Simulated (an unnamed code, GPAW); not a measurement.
# WS2 sheet: optical absorption

A sheet has no bulk dielectric constant, so the results for WS2 are given per area. The cell is first relaxed with the unnamed code.

Program: GPAW 26.7.0. Level of theory: DFT, RPBE, plane-wave PAW (GPAW data sets), scalar-relativistic, RPA, optical limit. Results are calculated unless marked as measured.

## (1) Set-up

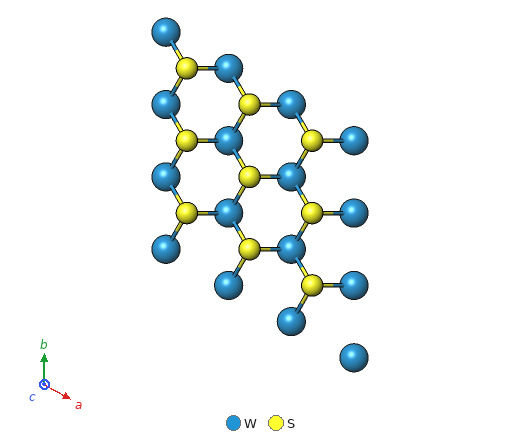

The starting structure, seen from above (tungsten blue, sulfur yellow). 3×3×1 cells are drawn. Bonds to atoms that aren't drawn are left out. Some periodic images of atoms are drawn too.

The cell holds 3 atoms: 1 W and 2 S. Cell: a = 3.180 Å, b = 3.180 Å, c = 30.050 Å, α = 90.0°, β = 90.0°, γ = 120.0°. It derives from WS2. One layer cut from layered WS2. Vacuum lies along c. The height across the vacuum is the one that the program set for its solve, not the one typed.

As a file:

```cif
data_structure
_symmetry_space_group_name_H-M 'P 1'
_symmetry_Int_Tables_number 1
_cell_length_a 3.1800
_cell_length_b 3.1800
_cell_length_c 30.0500
_cell_angle_alpha 90.000
_cell_angle_beta 90.000
_cell_angle_gamma 120.000
_cell_volume 263.17
loop_
_atom_site_label
_atom_site_type_symbol
_atom_site_fract_x
_atom_site_fract_y
_atom_site_fract_z
_atom_site_occupancy
W1 W 0.00000 0.00000 0.31822 1
S2 S 0.33333 0.66667 0.26622 1
S3 S 0.33333 0.66667 0.37022 1
```

## (2) Relaxation

The structure was built or cut out here, so it is relaxed before any spectrum is computed.

This step: DFT, RPBE, plane-wave PAW, default files, scalar-relativistic, relaxation (unnamed code).

File input.yaml:

```yaml
crystal:
  lattice:
    - [3.18, 0.0, 0.0]
    - [-1.59, 2.75396078, 0.0]
    - [0.0, 0.0, 19.125]
  atoms:
    - { symbol: W, position: [0.0, 0.0, 0.5] }
    - { symbol: S, position: [0.33333333, 0.66666667, 0.41830065] }
    - { symbol: S, position: [0.33333333, 0.66666667, 0.58169935] }
  periodic: [true, true, false]
kpoints:
  mp_grid: { grid: [8, 8, 1] }
scf:
  occupations: { method: fermi_dirac, width: 0.05 }
hamiltonian:
  xc: rpbe
output:
  forces: true
  stress: true
relax:
  f_tol: 0.02
  max_steps: 50
  cell: {}
```

Started as:

```bash
$ dft run input.yaml --threads 1 --pin off --max-ram 4096MiB --backend cpu --events-out ev --progress --plain --runs-dir out
```

Numbers of over 12 decimals in the logs are rounded to 6 here.

Output:

```text
Warning: crystal.periodic: the lattice vector that does not repeat stood 0.000° off the slab's normal, 19.125 Å along it as the deck builds it. The run solves the slab on a vector along the normal, 30.050 Å long, with every atom where it was (on the deck's vector they left 16.00 Å outside them, and the widest stretch free of ions among them is 1.56 Å). A fractional position that the run reports is one of the run's ce [...]
crystal.periodic: the lattice vector that does not repeat stood 0.000° off the slab's normal, 19.125 Å along it as the deck builds it. The run solves the slab on a vector along the normal, 30.050 Å long, with every atom where it was (on the deck's vector they left 16.00 Å outside them, and the widest stretch free of ions among them is 1.56 Å). A fractional position that the run reports is one of the run's cell, which [...]
Engine: dft, aarch64-unknown-linux-gnu
Pseudopotentials: kind: paw
Pseudopotential: W, paw, valence charge 14, recommended cutoff 420 eV (normal), W.paw
Pseudopotential: S, paw, valence charge 6, recommended cutoff 420 eV (normal), S.paw
Functional definition: RPBE
  parameter kappa = 0.804
  parameter beta = 0.066725
  exchange = rpbe_x(kappa = kappa, mu = beta*pi^2/3)
  correlation = pbe_c(beta = beta)
Crystal: 3 atoms, lattice volume = 263.166 Å³
Basis set: ecut = 420 eV, 5213 PW (Γ), exchange–correlation on 48×48×432 points (8 copies of the dense FFT grid, shifted against one another)
Bands: 17, of which v1, the nominal top of the filled ones, is band 13 counted from 1 (12 counted from 0)
Symmetry: 12 space group operations
Space group: P-6m2 (ITA 187), of the structure as read, at distance tolerance 6.4e-5 Å
k-points: 10 of 64 (time reversal used)
Non-local potential: W, projectors of the file, l = 0: 3, l = 1: 2, l = 2: 2, l = 3: 1
Non-local potential: S, projectors of the file, l = 0: 2, l = 1: 2, l = 2: 2
PAW form: soft (Blöchl's): semilocal exchange-correlation on the pseudo side does not see the compensation charge
PAW frozen core: W, regenerated for the run's functional, and the local potential with it (the file was generated under x = pbe(κ = 0.804, μ = 0.219515), c = pbe(β = 0.066725))
PAW frozen core: S, regenerated for the run's functional, and the local potential with it (the file was generated under x = pbe(κ = 0.804, μ = 0.219515), c = pbe(β = 0.066725))
PAW one-centre angular grid: W, 590 points (default); XC on 64 Gauss nodes
PAW one-centre angular grid: S, 110 points (default); XC on 64 Gauss nodes
Initial density: superposition of atomic densities (neutral atoms: chi_scale 0, normalization atom), corrected by the library's trained network
Initial wavefunctions: pseudopotential atomic-orbital guess
Functional: x = rpbe, c = pbe(β = 0.066725)
SCF iter   1: F=—  HF=-12211.045081 eV  |F-HF|=—  |Δ(HF+E_count)|=         —  Δρ=2.69e-3  dr2=2.19e-2  ethr=1.77e-3  ⟨swp⟩=14.6  Hψ=1688  notcnv=0
preconditioner: auto → none  [insulator: Δε(μ)=2.066 eV  Ē_g=8.740 eV  σ=0.050 eV  W_gap=1.00  n_scr=16 (ndim 8)  ℏωp=9.7 eV  f_vac=0.766  D(μ)=0.00/eV (n_scr^D=0)  ε∞_Penn≈2.2]
SCF iter   2: F=—  HF=-12211.059858 eV  |F-HF|=—  |Δ(HF+E_count)|=   1.48e-2  Δρ=2.79e-3  dr2=6.29e-2  ethr=8.42e-5  ⟨swp⟩=4.7  Hψ=592  notcnv=0
SCF iter   3: F=—  HF=-12211.051520 eV  |F-HF|=—  |Δ(HF+E_count)|=   8.34e-3  Δρ=1.03e-3  dr2=2.09e-3  ethr=8.42e-5  ⟨swp⟩=3.2  Hψ=339  notcnv=0
SCF iter   4: F=—  HF=-12211.053493 eV  |F-HF|=—  |Δ(HF+E_count)|=   1.97e-3  Δρ=2.42e-4  dr2=1.00e-4  ethr=8.02e-6  ⟨swp⟩=3.4  Hψ=379  notcnv=0
SCF iter   5: F=—  HF=-12211.053588 eV  |F-HF|=—  |Δ(HF+E_count)|=   9.55e-5  Δρ=6.17e-5  dr2=3.61e-6  ethr=3.86e-7  ⟨swp⟩=3.7  Hψ=412  notcnv=0
SCF iter   6: F=—  HF=-12211.053580 eV  |F-HF|=—  |Δ(HF+E_count)|=   7.97e-6  Δρ=1.03e-5  dr2=2.46e-7  ethr=1.39e-8  ⟨swp⟩=3.7  Hψ=411  notcnv=0
SCF iter   7: F=-12211.053581 eV  HF=-12211.053580 eV  |F-HF|=1.06e-7  |Δ(HF+E_count)|=   3.88e-7  Δρ=2.72e-6  dr2=9.77e-9  ethr=3.85e-10  ⟨swp⟩=8.1  Hψ=921  notcnv=0
SCF 1 converged in 7 iterations: F = -12211.053581 eV  dr2 = 9.77e-9
  greatest PAW one-centre occupation: 0.999 electrons in one spin orbital (limit 2), on the W atom at site 0 (counted from 0), in its partial waves of l = 0
relax step   1: F+E_penalty+E_count = -12211.05358058 eV  Δ(F+E_penalty+E_count) = +0.000e0 eV  max|allowed force component| = 4.096e-1 eV/Å  Δτ_max = 0.0000 Å  P = +2.516 N/m  Ω = 263.166 Å³  fix = [c, alpha, beta]  reactions: c +0.000 N/m  (7 SCF iters, dr2 threshold 1.00e-7 eV, accepted)
Crystal: 3 atoms, lattice volume = 268.811 Å³
Basis set: ecut = 420 eV, 5345 PW (Γ), exchange–correlation on 48×48×432 points (8 copies of the dense FFT grid, shifted against one another)
Initial density: handed on by an earlier stage of this run
Initial wavefunctions: those handed on with the density
iter 1 solved again at ethr=5.59e-5 eV; its pass at ethr=3.10e-3 eV (dr2=1.45e-2 eV) is discarded
SCF iter   1: F=—  HF=-12211.071950 eV  |F-HF|=—  |Δ(HF+E_count)|=         —  Δρ=1.16e-3  dr2=1.37e-2  ethr=5.59e-5  ⟨swp⟩=2.4  Hψ=1579  notcnv=0
preconditioner: auto → none  [insulator: Δε(μ)=2.035 eV  Ē_g=8.586 eV  σ=0.050 eV  W_gap=1.00  n_scr=16 (ndim 8)  ℏωp=9.6 eV  f_vac=0.767  D(μ)=0.00/eV (n_scr^D=0)  ε∞_Penn≈2.3]
SCF iter   2: F=—  HF=-12211.077399 eV  |F-HF|=—  |Δ(HF+E_count)|=   5.45e-3  Δρ=2.15e-3  dr2=4.85e-2  ethr=5.28e-5  ⟨swp⟩=4.0  Hψ=418  notcnv=0  recentre
SCF iter   3: F=—  HF=-12211.069763 eV  |F-HF|=—  |Δ(HF+E_count)|=   7.64e-3  Δρ=3.67e-4  dr2=5.28e-4  ethr=5.28e-5  ⟨swp⟩=3.1  Hψ=381  notcnv=0
SCF iter   4: F=—  HF=-12211.069807 eV  |F-HF|=—  |Δ(HF+E_count)|=   4.32e-5  Δρ=1.51e-4  dr2=7.51e-5  ethr=2.03e-6  ⟨swp⟩=3.2  Hψ=415  notcnv=0
SCF iter   5: F=—  HF=-12211.069775 eV  |F-HF|=—  |Δ(HF+E_count)|=   3.13e-5  Δρ=5.34e-5  dr2=3.82e-6  ethr=2.89e-7  ⟨swp⟩=3.1  Hψ=317  notcnv=0
SCF iter   6: F=—  HF=-12211.069776 eV  |F-HF|=—  |Δ(HF+E_count)|=   1.06e-6  Δρ=2.56e-5  dr2=1.29e-6  ethr=1.47e-8  ⟨swp⟩=3.4  Hψ=377  notcnv=0
SCF iter   7: F=-12211.069776 eV  HF=-12211.069776 eV  |F-HF|=5.09e-8  |Δ(HF+E_count)|=   1.44e-7  Δρ=3.61e-6  dr2=5.85e-8  ethr=1.15e-9  ⟨swp⟩=5.8  Hψ=1032  notcnv=0
SCF 2 converged in 7 iterations: F = -12211.069776 eV  dr2 = 5.85e-8
relax step   2: F+E_penalty+E_count = -12211.06977615 eV  Δ(F+E_penalty+E_count) = -1.620e-2 eV  max|allowed force component| = 9.683e-2 eV/Å  Δτ_max = 0.0141 Å  P = -0.382 N/m  Ω = 268.811 Å³  energy of the carried Pulay correction = -2.296e-4 eV  fix = [c, alpha, beta]  reactions: c +0.000 N/m  (7 SCF iters, dr2 threshold 3.00e-7 eV, accepted)
Crystal: 3 atoms, lattice volume = 268.492 Å³
iter 1 solved again at ethr=1.14e-6 eV; its pass at ethr=3.10e-3 eV (dr2=2.96e-4 eV) is discarded
SCF iter   1: F=—  HF=-12211.070427 eV  |F-HF|=—  |Δ(HF+E_count)|=         —  Δρ=2.36e-4  dr2=2.86e-4  ethr=1.14e-6  ⟨swp⟩=4.3  Hψ=1481  notcnv=0
preconditioner: auto → none  [insulator: Δε(μ)=1.973 eV  Ē_g=8.595 eV  σ=0.050 eV  W_gap=1.00  n_scr=16 (ndim 8)  ℏωp=9.6 eV  f_vac=0.767  D(μ)=0.00/eV (n_scr^D=0)  ε∞_Penn≈2.3]
SCF iter   2: F=—  HF=-12211.070496 eV  |F-HF|=—  |Δ(HF+E_count)|=   6.88e-5  Δρ=2.83e-4  dr2=8.04e-4  ethr=1.10e-6  ⟨swp⟩=3.5  Hψ=375  notcnv=0
SCF iter   3: F=—  HF=-12211.070369 eV  |F-HF|=—  |Δ(HF+E_count)|=   1.27e-4  Δρ=7.55e-5  dr2=2.53e-5  ethr=1.10e-6  ⟨swp⟩=2.9  Hψ=302  notcnv=0
SCF iter   4: F=—  HF=-12211.070368 eV  |F-HF|=—  |Δ(HF+E_count)|=   1.65e-6  Δρ=2.17e-5  dr2=1.19e-6  ethr=9.73e-8  ⟨swp⟩=2.6  Hψ=303  notcnv=0
SCF iter   5: F=-12211.070367 eV  HF=-12211.070367 eV  |F-HF|=5.88e-8  |Δ(HF+E_count)|=   2.71e-7  Δρ=7.51e-6  dr2=1.20e-7  ethr=1.15e-9  ⟨swp⟩=8.0  Hψ=893  notcnv=0
SCF 3 converged in 5 iterations: F = -12211.070367 eV  dr2 = 1.20e-7
relax step   3: F+E_penalty+E_count = -12211.07036744 eV  Δ(F+E_penalty+E_count) = -5.913e-4 eV  max|allowed force component| = 1.528e-2 eV/Å  Δτ_max = 0.0053 Å  P = -0.062 N/m  Ω = 268.492 Å³  energy of the carried Pulay correction = -2.167e-4 eV  fix = [c, alpha, beta]  reactions: c +0.000 N/m  (5 SCF iters, dr2 threshold 3.00e-7 eV, accepted)
[...]
relax step   4: F+E_penalty+E_count = -12211.07041883 eV  Δ(F+E_penalty+E_count) = -5.140e-5 eV  max|allowed force component| = 2.015e-3 eV/Å  Δτ_max = 0.0017 Å  P = +0.032 N/m  Ω = 268.089 Å³  energy of the carried Pulay correction = -2.005e-4 eV  fix = [c, alpha, beta]  reactions: c +0.000 N/m  (6 SCF iters, dr2 threshold 5.56e-9 eV, accepted)
Initial wavefunctions: pseudopotential atomic-orbital guess (no wavefunctions were taken with the density)
iter 1 solved again at ethr=1.05e-7 eV; its pass at ethr=3.10e-3 eV (dr2=2.73e-5 eV) is discarded
SCF iter   1: F=—  HF=-12211.070281 eV  |F-HF|=—  |Δ(HF+E_count)|=         —  Δρ=3.47e-5  dr2=1.53e-7  ethr=1.05e-7  ⟨swp⟩=7.1  Hψ=2610  notcnv=0
preconditioner: auto → none  [insulator: Δε(μ)=2.001 eV  Ē_g=8.601 eV  σ=0.050 eV  W_gap=1.00  n_scr=16 (ndim 8)  ℏωp=9.6 eV  f_vac=0.767  D(μ)=0.00/eV (n_scr^D=0)  ε∞_Penn≈2.3]
SCF iter   2: F=—  HF=-12211.070483 eV  |F-HF|=—  |Δ(HF+E_count)|=   2.01e-4  Δρ=1.73e-5  dr2=4.25e-8  ethr=5.88e-10  ⟨swp⟩=4.5  Hψ=445  notcnv=0
SCF iter   3: F=—  HF=-12211.070606 eV  |F-HF|=—  |Δ(HF+E_count)|=   1.23e-4  Δρ=5.33e-6  dr2=2.36e-7  ethr=1.63e-10  ⟨swp⟩=4.2  Hψ=423  notcnv=0  recentre
SCF iter   4: F=—  HF=-12211.070611 eV  |F-HF|=—  |Δ(HF+E_count)|=   5.15e-6  Δρ=1.58e-6  dr2=2.26e-9  ethr=1.63e-10  ⟨swp⟩=3.3  Hψ=351  notcnv=0
SCF iter   5: F=—  HF=-12211.070615 eV  |F-HF|=—  |Δ(HF+E_count)|=   4.05e-6  Δρ=2.85e-7  dr2=8.11e-11  ethr=8.69e-12  ⟨swp⟩=3.7  Hψ=357  notcnv=0
SCF iter   6: F=-12211.070616 eV  HF=-12211.070616 eV  |F-HF|=1.26e-9  |Δ(HF+E_count)|=   3.59e-7  Δρ=4.41e-8  dr2=5.97e-12  ethr=1.00e-12  ⟨swp⟩=11.7  Hψ=1274  notcnv=0
SCF 5 converged in 6 iterations: F = -12211.070616 eV  dr2 = 5.97e-12
relax step   5: F+E_penalty+E_count = -12211.07061554 eV  Δ(F+E_penalty+E_count) = -1.967e-4 eV  max|allowed force component| = 2.094e-3 eV/Å  Δτ_max = 0.0000 Å  P = +0.032 N/m  Ω = 268.089 Å³  fix = [c, alpha, beta]  reactions: c +0.000 N/m  stress off target by 3.22e-2 N/m on what of the cell is left free  SCF on the basis re-selected at this cell (its energy is not comparable with the rows above)  (6 SCF iters)
basis re-selected at this cell: Δ(F+E_penalty+E_count) = -1.967e-4 eV, ΔP = -0.000 N/m vs the last step (what re-selecting the basis moved, of the pressure what is left beyond the Pulay correction that the steps carried, after the strain that the cell walked since its last selection, with what the two solves' SCF thresholds leave and, on support functions, any second-order correction that the steps lacked; it is no m [...]
SCF converged after 6 iterations
Free energy (F): -12211.070616 eV
Harris-Foulkes:  -12211.070616 eV  (|F-HF|=1.26e-9)
Internal energy: -12211.070616 eV  (E = F + TS)
E sigma→0 (E₀):  -12211.070616 eV
Fermi energy:    -4.674501 eV
--- Per-component energies (eV) ---
  E_band       = -620.309874
  E_kinetic    = 663.525804
  E_local      = -43240.431106  (includes V_loc(G=0)·N_el)
  E_nonlocal   = 55.484799
  E_hartree    = 21223.988379
  E_xc         = -461.902924
  E_vxc        = -413.419438  (∫ρ·V_xc dr)
  E_paw        = -9781.819233  (= ΣΔE_a)
  E_vpaw       = -133.446815  (= ΣTr[D̂ρ^β])
  E_aug_tail   = -0.000057  (compensation charges beyond the density's cutoff)
  E_ewald      = 19330.174432
  E_core_change = -0.090711  (= ΣΔE_core)
  E_smearing   = -0.000000  (= −TS)
  E_closure    = 0.000000  (closes the sum)
  Σ components = -12211.070616   (vs F -12211.070616, Δ=0.00e0)
--- Forces (eV/Å), atoms counted from 1 ---
  atom   1  W      0.00000000     0.00000000     0.00000000
  atom   2  S      0.00000000    -0.00000000     0.00209414
  atom   3  S      0.00000000    -0.00000000    -0.00209414
  max |Σ_I F_I| component: 1.85e-17 eV/Å
--- 2D stress c σ (N/m, compression-positive) ---
        0.032203       0.000000       0.000000
       -0.000000       0.032203       0.000000
        0.000000       0.000000       0.000000
  P = ½ c Tr σ = 0.0322 N/m
--- Relaxed structure (4 steps of the walk, 4 accepted, 1 SCFs on fresh bases) ---
  F+E_penalty+E_count = -12211.07061554 eV   max|allowed force component| = 2.094e-3 eV/Å   (the final SCF, on the basis selected at the relaxed cell)
  cell:  # Å, volume = 268.0892 Å³
    - [3.209609, 0.0, 0.0]
    - [-1.604804, 2.779603, 0.0]
    - [0.0, 0.0, 30.050000275]
  atoms:
    - { symbol: W, position: [4.1119371588776395e-18, 5.3455182651819e-17, 0.318220] }
    - { symbol: S, position: [0.333333, 0.666667, 0.265871] }
    - { symbol: S, position: [0.333333, 0.666667, 0.370568] }
```

Elapsed: 19 s, on 1 thread of Arm Neoverse V2, shared host; peak memory 0.41 GiB.

With the open boundary the program solves in a cell lengthened to 30.1 Å along the normal; volumes below are of that cell.

Step by step:

| step | energy less that of the first step (eV) | largest force component (eV/Å) | volume (Å³) |
| --- | --- | --- | --- |
| 1 | 0.0000 | 0.4096 | 263.17 |
| 2 | -0.0162 | 0.0968 | 268.81 |
| 3 | -0.0168 | 0.0153 | 268.49 |
| 4 | -0.0168 | 0.0020 | 268.09 |
| 5* | -0.0170 | 0.0021 | 268.09 |

Relaxation steps marked * repeat the geometry before them on a plane-wave basis chosen anew for their cell, so energy and pressure can jump there.

Forces are held to the 12 operations that the run works with; a distortion that breaks them can't arise in this run.

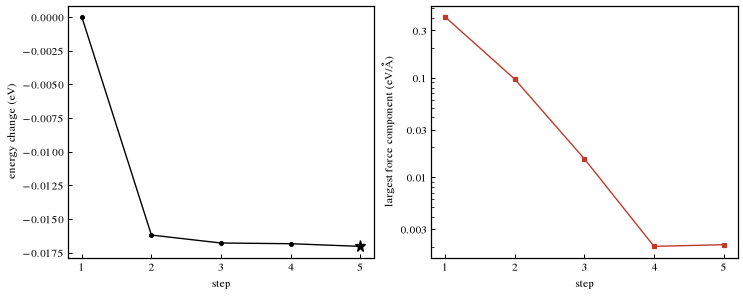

Energy and largest force along the relaxation. Stars mark steps on a basis chosen anew.

| cell as run | before | after | change |
| --- | --- | --- | --- |
| a (Å) | 3.180 | 3.210 | +0.9 % |
| b (Å) | 3.180 | 3.210 | +0.9 % |

The atoms that moved most (Å, along periodic axes as changes of fractional coordinates times the final cell, across vacuum about the mean position):

| atom | dx | dy | dz | length |
| --- | --- | --- | --- | --- |
| S2 | 0.000 | 0.000 | -0.011 | 0.011 |
| S3 | 0.000 | 0.000 | 0.011 | 0.011 |

Final coordinates:

```xyz
3
Lattice="3.2096 0.0000 0.0000 -1.6048 2.7796 0.0000 0.0000 0.0000 30.0500" Properties=species:S:1:pos:R:3
W     0.0000    0.0000    9.5625
S     0.0000    1.8531    7.9894
S     0.0000    1.8531   11.1356
```

The relaxation ends with a largest force component of 0.0021 eV/Å.

(Part 1 of 2 ends here.)

[Machine, clock and banner lines and Python warnings are left out of the logs.]

[Logs are printed without paths, hosts, clocks, repeated set-up lines and the standing remarks that a program may print on its own settings, such as how far it seeks lower states.]

[Hosts, paths, dates, database ids (printed as entryN), source tags and the programs' standing remarks are cut or masked in the printed files.]
